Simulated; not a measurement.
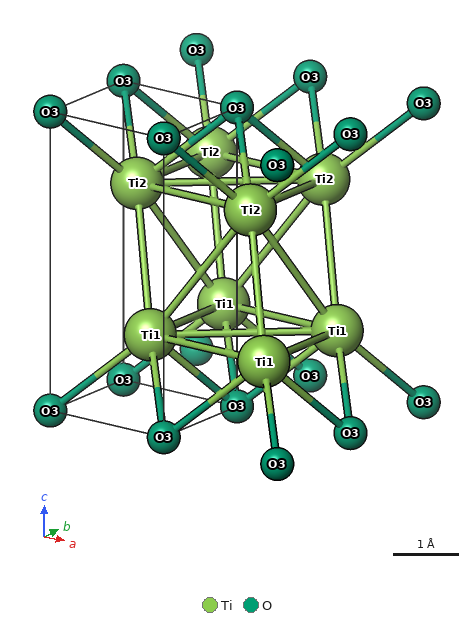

The structure as given in the input (ball-and-stick view of the cell of the calculation, repeated 2 × 2 × 1, seen slightly off an axis; atoms are numbered from 1 in the order of the input).

# Ti$_{2}$O: geometry relaxation (part 1 of 2)

The run: geometry relaxation of Ti$_{2}$O (3 atoms in the cell). Method and program: DFT r2SCAN, scalar-relativistic, plane waves, PAW, no spin polarisation.

The structure derives from an entry of the Crystallography Open Database. It belongs to a series of runs on one base structure; here: dispersion relaxed: r2SCAN, none. Figures and captions count atoms from 1; the log counts them from 0 in places.

### Input file
```yaml
crystal:
  lattice:
    - [2.9193980238, 0.0, 0.0]
    - [-1.4596990119, 2.5282728524, 0.0]
    - [0.0, 0.0, 4.713]
  atoms:
    - { symbol: Ti, position: [0.6666666667, 0.3333333333, 0.27874] }
    - { symbol: Ti, position: [0.3333333333, 0.6666666667, 0.72126] }
    - { symbol: O, position: [0.0, 0.0, 0.0] }
basis:
  ecutwfc: 500
kpoints:
  mp_grid: { grid: [18, 18, 10] }
hamiltonian:
  xc: r2scan
scf:
  occupations: { method: gaussian, width: 0.1 }
output:
  forces: true
  stress: true
  eigenvalues: true
  write_density: true
  write_potential: true
  elf: true
  volumetric_format: npy
relax:
  adjacent_minimum: "off"
  f_tol: 0.01
  max_steps: 60
  cell: { stress_tol: 0.05 }
```

Machine: 1 thread of Intel Xeon @ 2.50GHz (Skylake/Cascade Lake), 189 GiB of memory available, shared host.

Command:
```bash
dft run input.yaml --threads 1 --pin off --max-ram 2560MiB --backend cpu --events-out ev --progress --plain --runs-dir out
```

### What the program printed
```
Engine: dft, x86_64-unknown-linux-gnu
Pseudopotentials: kind: paw
Pseudopotential: Ti, paw, valence charge 12, recommended cutoff 500 eV (meta_gga), Ti.paw
Pseudopotential: O, paw, valence charge 6, recommended cutoff 500 eV (meta_gga), O.paw
Functional definition: r2SCAN
  parameter k0 = 0.174
  parameter k1 = 0.065
  parameter a1 = 4.9479
  exchange = r2scan_x(k0 = k0, k1 = k1, a1 = a1)
  correlation = r2scan_c
Crystal: 3 atoms, lattice volume = 34.787 Å³
Basis set: ecut = 500 eV, 881 PW (Γ), exchange–correlation on 96×96×144 points (64 copies of the dense FFT grid, shifted against one another)
Bands: 19, of which v1, the nominal top of the filled ones, is band 15 counted from 1 (14 counted from 0)
Symmetry: 12 space group operations
Space group: P-3m1 (ITA 164), of the structure as read, at distance tolerance 3.3e-5 Å
k-points: 330 of 3240
Non-local potential: Ti, projectors of the file, l = 0: 3, l = 1: 2, l = 2: 3, l = 3: 1
Non-local potential: O, projectors of the file, l = 0: 2, l = 1: 2, l = 2: 1
PAW form: soft (Blöchl's): semilocal exchange-correlation on the pseudo side does not see the compensation charge
PAW frozen core: Ti, regenerated for the run's functional (the file was generated under x = pbe(κ = 0.804, μ = 0.2195149727645171), c = pbe(β = 0.06672455060314922))
PAW frozen core: O, regenerated for the run's functional (the file was generated under x = pbe(κ = 0.804, μ = 0.2195149727645171), c = pbe(β = 0.06672455060314922))
PAW one-centre angular grid: Ti, 590 points (default); XC on 160 Gauss nodes
PAW one-centre angular grid: O, 302 points (default); XC on 160 Gauss nodes
Initial density: superposition of atomic densities (neutral atoms: chi_scale 0, normalization atom), corrected by the library's trained network
Initial wavefunctions: pseudopotential atomic-orbital guess
Functional: x = r2scan, c = r2scan; τ floored in thin density (d = 2e-4 eV/Å³)
SCF iter   1: F=—  HF=-5580.480939 eV  |F-HF|=—  |Δ(HF+E_count)|=         —  Δρ=2.06e-2  dr2=1.42e-1  dr2_τ=1.09e-1  ethr=1.77e-3  ⟨swp⟩=4.2  Hψ=23718  notcnv=0
preconditioner: auto → none  [metal: Δε(μ)=0.006 eV  Ē_g=8.880 eV  σ=0.100 eV  W_gap=0.03  n_scr=8 (ndim 8)  ℏωp=23.6 eV  f_vac=0.000  D(μ)=0.76/eV (n_scr^D=2)  sad-step TF]
SCF iter   2: F=—  HF=-5580.606584 eV  |F-HF|=—  |Δ(HF+E_count)|=   1.26e-1  Δρ=8.76e-3  dr2=2.76e-2  dr2_τ=2.09e-3  ethr=4.73e-4  ⟨swp⟩=2.0  Hψ=12539  notcnv=0  defer=1
SCF iter   3: F=—  HF=-5580.607053 eV  |F-HF|=—  |Δ(HF+E_count)|=   4.68e-4  Δρ=3.50e-3  dr2=5.96e-3  dr2_τ=4.22e-4  ethr=9.20e-5  ⟨swp⟩=2.0  Hψ=10877  notcnv=0  defer=1
SCF iter   4: F=—  HF=-5580.606661 eV  |F-HF|=—  |Δ(HF+E_count)|=   3.91e-4  Δρ=2.64e-3  dr2=2.15e-3  dr2_τ=2.49e-4  ethr=1.99e-5  ⟨swp⟩=2.0  Hψ=9697  notcnv=0  defer=1
SCF iter   5: F=—  HF=-5580.606476 eV  |F-HF|=—  |Δ(HF+E_count)|=   1.86e-4  Δρ=8.14e-4  dr2=2.66e-4  dr2_τ=1.77e-5  ethr=7.18e-6  ⟨swp⟩=1.3  Hψ=9009  notcnv=0
SCF iter   6: F=—  HF=-5580.606474 eV  |F-HF|=—  |Δ(HF+E_count)|=   1.79e-6  Δρ=2.73e-4  dr2=2.15e-5  dr2_τ=1.13e-6  ethr=8.88e-7  ⟨swp⟩=2.2  Hψ=8538  notcnv=0
SCF iter   7: F=—  HF=-5580.606483 eV  |F-HF|=—  |Δ(HF+E_count)|=   9.20e-6  Δρ=4.15e-5  dr2=6.68e-7  dr2_τ=6.09e-8  ethr=7.18e-8  ⟨swp⟩=2.4  Hψ=9928  notcnv=0
SCF iter   8: F=-5580.606483 eV  HF=-5580.606483 eV  |F-HF|=1.14e-8  |Δ(HF+E_count)|=   1.02e-7  Δρ=6.80e-6  dr2=1.92e-8  dr2_τ=7.25e-10  ethr=3.33e-10  ⟨swp⟩=8.8  Hψ=40053  notcnv=0
SCF 1 converged in 8 iterations: F = -5580.606483 eV  dr2 = 1.92e-8
  greatest PAW one-centre occupation: 1.002 electrons in one spin orbital (limit 2), on the Ti atom at site 1 (counted from 0), in its partial waves of l = 1
relax step   1: F+E_penalty+E_count = -5580.60648301 eV  Δ(F+E_penalty+E_count) = +0.000e0 eV  max|allowed force component| = 1.049e0 eV/Å  Δτ_max = 0.0000 Å  P = +9.019 GPa  Ω = 34.787 Å³  (8 SCF iters, dr2 threshold 1.00e-7 eV, accepted)
Crystal: 3 atoms, lattice volume = 37.116 Å³
Basis set: ecut = 500 eV, 965 PW (Γ), exchange–correlation on 96×96×144 points (64 copies of the dense FFT grid, shifted against one another)
Initial density: handed on by an earlier stage of this run
Initial wavefunctions: those handed on with the density
iter 1 solved again at ethr=1.58e-3 eV; its pass at ethr=3.10e-3 eV (dr2=4.75e-1 eV) is discarded
SCF iter   1: F=—  HF=-5580.444114 eV  |F-HF|=—  |Δ(HF+E_count)|=         —  Δρ=2.02e-2  dr2=4.79e-1  dr2_τ=7.68e-1  ethr=1.58e-3  ⟨swp⟩=1.0  Hψ=42882  notcnv=0
preconditioner: auto → Kerker (q_TF=auto, 2.633 Å⁻¹)  [metal: Δε(μ)=0.004 eV  Ē_g=6.151 eV  σ=0.100 eV  W_gap=0.02  n_scr=10 (ndim 8)  ℏωp=21.1 eV  f_vac=0.000  D(μ)=1.16/eV (n_scr^D=2)]
SCF iter   2: F=—  HF=-5580.703639 eV  |F-HF|=—  |Δ(HF+E_count)|=   2.60e-1  Δρ=1.08e-2  dr2=1.53e-1  dr2_τ=2.72e-3  ethr=1.58e-3  ⟨swp⟩=2.5  Hψ=10170  notcnv=0
SCF iter   3: F=—  HF=-5580.674114 eV  |F-HF|=—  |Δ(HF+E_count)|=   2.95e-2  Δρ=6.14e-3  dr2=4.73e-2  dr2_τ=2.18e-3  ethr=5.11e-4  ⟨swp⟩=2.0  Hψ=10186  notcnv=0
SCF iter   4: F=—  HF=-5580.663497 eV  |F-HF|=—  |Δ(HF+E_count)|=   1.06e-2  Δρ=2.38e-3  dr2=3.09e-3  dr2_τ=1.35e-4  ethr=1.58e-4  ⟨swp⟩=2.0  Hψ=8767  notcnv=0
SCF iter   5: F=—  HF=-5580.662980 eV  |F-HF|=—  |Δ(HF+E_count)|=   5.17e-4  Δρ=8.05e-4  dr2=1.94e-4  dr2_τ=3.13e-5  ethr=1.03e-5  ⟨swp⟩=2.6  Hψ=10452  notcnv=0
SCF iter   6: F=—  HF=-5580.663053 eV  |F-HF|=—  |Δ(HF+E_count)|=   7.26e-5  Δρ=3.20e-4  dr2=4.48e-5  dr2_τ=1.87e-6  ethr=6.47e-7  ⟨swp⟩=2.8  Hψ=10899  notcnv=0
SCF iter   7: F=—  HF=-5580.663055 eV  |F-HF|=—  |Δ(HF+E_count)|=   2.57e-6  Δρ=7.89e-5  dr2=2.72e-6  dr2_τ=1.16e-7  ethr=1.49e-7  ⟨swp⟩=2.0  Hψ=7950  notcnv=0
SCF iter   8: F=—  HF=-5580.663055 eV  |F-HF|=—  |Δ(HF+E_count)|=   5.38e-8  Δρ=3.10e-5  dr2=4.91e-7  dr2_τ=8.04e-9  ethr=9.06e-9  ⟨swp⟩=2.9  Hψ=10584  notcnv=0
SCF iter   9: F=-5580.663055 eV  HF=-5580.663055 eV  |F-HF|=1.13e-8  |Δ(HF+E_count)|=   6.20e-8  Δρ=7.56e-6  dr2=2.96e-8  dr2_τ=4.99e-10  ethr=1.00e-9  ⟨swp⟩=8.2  Hψ=35916  notcnv=0
the search or the solves at the SCF's close seem to have found levels that the self-consistency loop had missed (the run counts 1). By its estimate they hold under 1e-12 electrons; where the run keeps them, the occupations were computed again with them
SCF 2 converged in 9 iterations: F = -5580.663055 eV  dr2 = 2.96e-8
  greatest PAW one-centre occupation: 1.001 electrons in one spin orbital (limit 2), on the Ti atom at site 1 (counted from 0), in its partial waves of l = 1
relax step   2: F+E_penalty+E_count = -5580.66305511 eV  Δ(F+E_penalty+E_count) = -5.657e-2 eV  max|allowed force component| = 4.421e-1 eV/Å  Δτ_max = 0.0694 Å  P = -3.649 GPa  Ω = 37.116 Å³  energy of the carried Pulay correction = -1.641e-3 eV  (9 SCF iters, dr2 threshold 3.00e-7 eV, accepted)
Crystal: 3 atoms, lattice volume = 36.474 Å³
Basis set: ecut = 500 eV, 941 PW (Γ), exchange–correlation on 96×96×144 points (64 copies of the dense FFT grid, shifted against one another)
iter 1 solved again at ethr=9.81e-5 eV; its pass at ethr=3.10e-3 eV (dr2=2.94e-2 eV) is discarded
SCF iter   1: F=—  HF=-5580.656573 eV  |F-HF|=—  |Δ(HF+E_count)|=         —  Δρ=5.82e-3  dr2=3.06e-2  dr2_τ=6.11e-2  ethr=9.81e-5  ⟨swp⟩=1.0  Hψ=41327  notcnv=0
preconditioner: auto → Kerker (q_TF=auto, 2.641 Å⁻¹)  [metal: Δε(μ)=0.012 eV  Ē_g=8.530 eV  σ=0.100 eV  W_gap=0.07  n_scr=10 (ndim 8)  ℏωp=23.0 eV  f_vac=0.000  D(μ)=0.98/eV (n_scr^D=2)]
SCF iter   2: F=—  HF=-5580.699167 eV  |F-HF|=—  |Δ(HF+E_count)|=   4.26e-2  Δρ=3.05e-3  dr2=1.13e-2  dr2_τ=2.08e-4  ethr=9.81e-5  ⟨swp⟩=2.1  Hψ=10895  notcnv=0
SCF iter   3: F=—  HF=-5580.696906 eV  |F-HF|=—  |Δ(HF+E_count)|=   2.26e-3  Δρ=1.78e-3  dr2=3.14e-3  dr2_τ=1.89e-4  ethr=3.78e-5  ⟨swp⟩=2.0  Hψ=7258  notcnv=0
SCF iter   4: F=—  HF=-5580.696253 eV  |F-HF|=—  |Δ(HF+E_count)|=   6.53e-4  Δρ=6.41e-4  dr2=1.74e-4  dr2_τ=1.42e-5  ethr=1.05e-5  ⟨swp⟩=2.0  Hψ=7988  notcnv=0
SCF iter   5: F=—  HF=-5580.696249 eV  |F-HF|=—  |Δ(HF+E_count)|=   3.42e-6  Δρ=2.07e-4  dr2=1.29e-5  dr2_τ=1.69e-6  ethr=5.80e-7  ⟨swp⟩=2.7  Hψ=10478  notcnv=0
SCF iter   6: F=—  HF=-5580.696255 eV  |F-HF|=—  |Δ(HF+E_count)|=   5.92e-6  Δρ=7.75e-5  dr2=1.73e-6  dr2_τ=1.63e-7  ethr=4.30e-8  ⟨swp⟩=2.2  Hψ=8989  notcnv=0
SCF iter   7: F=-5580.696256 eV  HF=-5580.696256 eV  |F-HF|=4.89e-9  |Δ(HF+E_count)|=   5.74e-7  Δρ=2.20e-5  dr2=1.47e-7  dr2_τ=7.32e-9  ethr=1.00e-9  ⟨swp⟩=9.3  Hψ=41962  notcnv=0
SCF 3 converged in 7 iterations: F = -5580.696256 eV  dr2 = 1.47e-7
relax step   3: F+E_penalty+E_count = -5580.69625580 eV  Δ(F+E_penalty+E_count) = -3.320e-2 eV  max|allowed force component| = 7.211e-2 eV/Å  Δτ_max = 0.0193 Å  P = -0.813 GPa  Ω = 36.474 Å³  energy of the carried Pulay correction = -1.199e-3 eV  (7 SCF iters, dr2 threshold 3.00e-7 eV, accepted)
Crystal: 3 atoms, lattice volume = 36.268 Å³
iter 1 solved again at ethr=4.87e-6 eV; its pass at ethr=3.10e-3 eV (dr2=1.46e-3 eV) is discarded
SCF iter   1: F=—  HF=-5580.695622 eV  |F-HF|=—  |Δ(HF+E_count)|=         —  Δρ=1.10e-3  dr2=1.31e-3  dr2_τ=1.89e-3  ethr=4.87e-6  ⟨swp⟩=1.1  Hψ=35931  notcnv=0
preconditioner: auto → Kerker (q_TF=auto, 2.643 Å⁻¹)  [metal: Δε(μ)=0.001 eV  Ē_g=8.596 eV  σ=0.100 eV  W_gap=0.00  n_scr=10 (ndim 8)  ℏωp=23.1 eV  f_vac=0.000  D(μ)=0.95/eV (n_scr^D=2)]
SCF iter   2: F=—  HF=-5580.697338 eV  |F-HF|=—  |Δ(HF+E_count)|=   1.72e-3  Δρ=6.13e-4  dr2=4.67e-4  dr2_τ=1.01e-5  ethr=4.38e-6  ⟨swp⟩=2.3  Hψ=10254  notcnv=0
SCF iter   3: F=—  HF=-5580.697248 eV  |F-HF|=—  |Δ(HF+E_count)|=   8.99e-5  Δρ=3.86e-4  dr2=1.58e-4  dr2_τ=9.33e-6  ethr=1.56e-6  ⟨swp⟩=2.2  Hψ=7526  notcnv=0
SCF iter   4: F=—  HF=-5580.697212 eV  |F-HF|=—  |Δ(HF+E_count)|=   3.62e-5  Δρ=1.29e-4  dr2=7.50e-6  dr2_τ=4.77e-7  ethr=5.28e-7  ⟨swp⟩=2.0  Hψ=7980  notcnv=0
SCF iter   5: F=—  HF=-5580.697212 eV  |F-HF|=—  |Δ(HF+E_count)|=   2.34e-7  Δρ=4.58e-5  dr2=5.56e-7  dr2_τ=6.89e-8  ethr=2.50e-8  ⟨swp⟩=2.1  Hψ=8110  notcnv=0
SCF iter   6: F=-5580.697212 eV  HF=-5580.697212 eV  |F-HF|=4.50e-9  |Δ(HF+E_count)|=   3.59e-7  Δρ=1.50e-5  dr2=6.87e-8  dr2_τ=5.75e-9  ethr=1.00e-9  ⟨swp⟩=9.1  Hψ=40930  notcnv=0
SCF 4 converged in 6 iterations: F = -5580.697212 eV  dr2 = 6.87e-8
relax step   4: F+E_penalty+E_count = -5580.69721224 eV  Δ(F+E_penalty+E_count) = -9.564e-4 eV  max|allowed force component| = 1.448e-2 eV/Å  Δτ_max = 0.0029 Å  P = +0.260 GPa  Ω = 36.268 Å³  energy of the carried Pulay correction = -1.056e-3 eV  (6 SCF iters, dr2 threshold 3.00e-7 eV, accepted)
Crystal: 3 atoms, lattice volume = 36.315 Å³
iter 1 solved again at ethr=9.85e-9 eV; its pass at ethr=3.10e-3 eV (dr2=2.95e-6 eV) is discarded
SCF iter   1: F=—  HF=-5580.697156 eV  |F-HF|=—  |Δ(HF+E_count)|=         —  Δρ=1.10e-4  dr2=2.73e-6  dr2_τ=9.43e-5  ethr=9.85e-9  ⟨swp⟩=2.1  Hψ=40485  notcnv=0
preconditioner: auto → Kerker (q_TF=auto, 2.643 Å⁻¹)  [metal: Δε(μ)=0.004 eV  Ē_g=8.598 eV  σ=0.100 eV  W_gap=0.02  n_scr=10 (ndim 8)  ℏωp=23.1 eV  f_vac=0.000  D(μ)=0.95/eV (n_scr^D=2)]
SCF iter   2: F=—  HF=-5580.697227 eV  |F-HF|=—  |Δ(HF+E_count)|=   7.13e-5  Δρ=7.58e-5  dr2=1.00e-6  dr2_τ=2.10e-7  ethr=9.11e-9  ⟨swp⟩=2.0  Hψ=11231  notcnv=0
SCF iter   3: F=—  HF=-5580.697227 eV  |F-HF|=—  |Δ(HF+E_count)|=   8.61e-8  Δρ=3.07e-5  dr2=2.59e-7  dr2_τ=3.20e-8  ethr=3.34e-9  ⟨swp⟩=2.0  Hψ=7598  notcnv=0
SCF iter   4: F=-5580.697228 eV  HF=-5580.697228 eV  |F-HF|=4.06e-8  |Δ(HF+E_count)|=   8.97e-8  Δρ=1.18e-5  dr2=6.04e-8  dr2_τ=3.56e-9  ethr=6.71e-10  ⟨swp⟩=8.1  Hψ=39564  notcnv=0
SCF 5 converged in 4 iterations: F = -5580.697228 eV  dr2 = 6.04e-8
relax step   5: F+E_penalty+E_count = -5580.69722752 eV  Δ(F+E_penalty+E_count) = -1.528e-5 eV  max|allowed force component| = 6.011e-4 eV/Å  Δτ_max = 0.0007 Å  P = -0.008 GPa  Ω = 36.315 Å³  energy of the carried Pulay correction = -1.089e-3 eV  (4 SCF iters, dr2 threshold 2.01e-7 eV, accepted)
Initial wavefunctions: pseudopotential atomic-orbital guess (no wavefunctions were taken with the density)
iter 1 solved again at ethr=9.35e-9 eV; its pass at ethr=3.10e-3 eV (dr2=2.81e-6 eV) is discarded
SCF iter   1: F=—  HF=-5580.698276 eV  |F-HF|=—  |Δ(HF+E_count)|=         —  Δρ=2.50e-4  dr2=9.83e-7  dr2_τ=5.65e-6  ethr=9.35e-9  ⟨swp⟩=3.1  Hψ=42101  notcnv=0
SCF iter   2: F=—  HF=-5580.698328 eV  |F-HF|=—  |Δ(HF+E_count)|=   5.17e-5  Δρ=1.29e-4  dr2=3.39e-7  dr2_τ=2.19e-6  ethr=3.28e-9  ⟨swp⟩=2.0  Hψ=8246  notcnv=0
SCF iter   3: F=—  HF=-5580.698348 eV  |F-HF|=—  |Δ(HF+E_count)|=   2.02e-5  Δρ=6.23e-6  dr2=3.91e-9  dr2_τ=3.89e-9  ethr=1.13e-9  ⟨swp⟩=2.4  Hψ=10773  notcnv=0
SCF iter   4: F=—  HF=-5580.698348 eV  |F-HF|=—  |Δ(HF+E_count)|=   1.05e-8  Δρ=2.23e-6  dr2=6.78e-10  dr2_τ=3.52e-10  ethr=1.30e-11  ⟨swp⟩=2.0  Hψ=11226  notcnv=0
SCF iter   5: F=—  HF=-5580.698348 eV  |F-HF|=—  |Δ(HF+E_count)|=   3.28e-9  Δρ=5.36e-7  dr2=5.58e-11  dr2_τ=1.37e-11  ethr=2.26e-12  ⟨swp⟩=3.0  Hψ=11244  notcnv=0
SCF iter   6: F=-5580.698348 eV  HF=-5580.698348 eV  |F-HF|=2.73e-12  |Δ(HF+E_count)|=  5.82e-11  Δρ=1.65e-7  dr2=7.89e-12  dr2_τ=1.12e-12  ethr=1.00e-12  ⟨swp⟩=5.5  Hψ=24609  notcnv=0
SCF 6 converged in 6 iterations: F = -5580.698348 eV  dr2 = 7.89e-12
relax step   6: F+E_penalty+E_count = -5580.69834841 eV  Δ(F+E_penalty+E_count) = -1.121e-3 eV  max|allowed force component| = 6.205e-4 eV/Å  Δτ_max = 0.0000 Å  P = -0.002 GPa  Ω = 36.315 Å³  stress off target by 2.70e-2 GPa  SCF on the basis re-selected at this cell (its energy is not comparable with the rows above)  (6 SCF iters)
```

Timing: the r2SCAN cell relaxation behind this (3 atoms in its input) took 5.8 min (wall time) on one thread of Intel Xeon at 2.5 GHz (Skylake/Cascade Lake). The machine was shared with other jobs. The program was a development build.
